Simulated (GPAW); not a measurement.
# XANES of CaSi₂ at the Si K edge

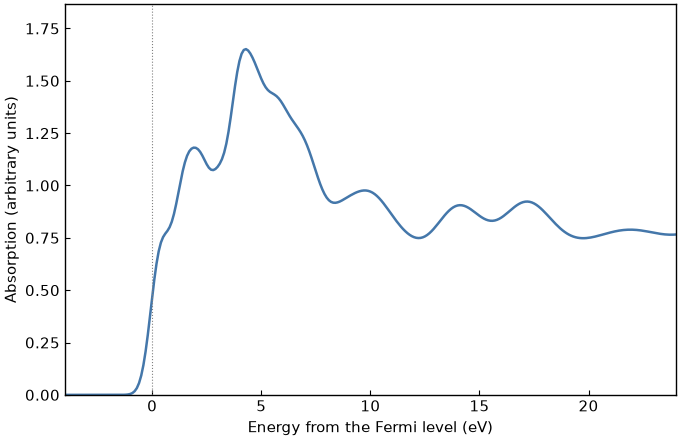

CaSi₂, trigonal, space group R3̄m (No. 166), with a = 3.838 Å and c = 15.836 Å. The nearest neighbours of the Si atom in question are three Si at 2.41 Å. GPAW gave the spectrum, with LDA and dipole transitions into the empty bands. One of the 12 atoms of the repeated cell carries a core hole, and the excited electron sits in the lowest empty state. Each line is drawn as a Gaussian of 0.9 eV full width that widens to 3.5 eV at 25 eV.

The dipole rule lets the 1s electron go into empty p states of the Si atom alone. The curve peaks 4.3 eV above the Fermi level, with others at 1.9 eV, 9.7 eV, 14.1 eV, 17.2 eV and 21.9 eV. It climbs through half its greatest height at 0.9 eV. Only 6.9 Å part a hole from its images, so a larger cell could change the shape somewhat. The cell comes from a calculation, not from diffraction.

Measured cost of the runs behind these results (GPAW, LDA, CaSi2, cutoff 430 eV), all on 4 MPI ranks of Arm Neoverse V2, shared host:

| run | atoms | k-mesh | spectrum's k-mesh | empty bands | core hole | wall time |
| --- | --- | --- | --- | --- | --- | --- |
| SCF | 3 | 8×8×8 | – | – | – | 20 s |
| core-level spectrum | 12 | 3×3×3 | 4×4×4 | 163 | XCH | 3.3 min |
